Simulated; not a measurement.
# Hf on the B site in BP: how the atoms around it move

Hf on the B site in BP, a crystal with space group F4̄3m: charge state −1, in a supercell of 54 atoms whose total spin moment was set to 2 μB. The atoms were relaxed with r²SCAN.

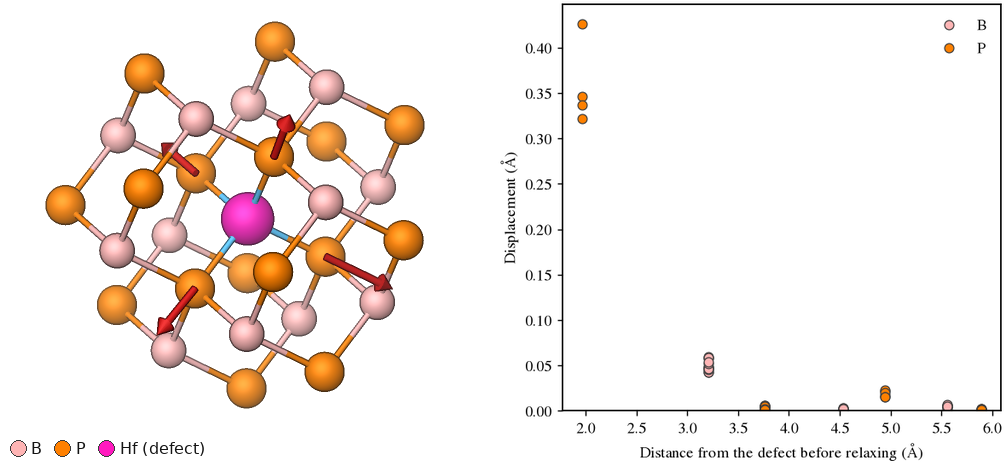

Left: the surroundings of the defect before relaxing, with arrows 4 times as long as the displacements. Right: how far each other atom moves.

The nearest neighbours of the Hf atom are four P. Their distance from it grows from 1.96 to 2.32 Å on average. The largest displacement of another atom is 0.43 Å; beyond 4.8 Å, half the shortest distance between a defect and its periodic image, no atom moves by more than 0.03 Å.

Run time: 16 min on 4 threads of Arm Neoverse N1, shared host (relaxation of atoms, r2SCAN, spin-polarised, HfB26P27, 54 atoms, charge -1, k-mesh 2×2×2, cutoff 500 eV).
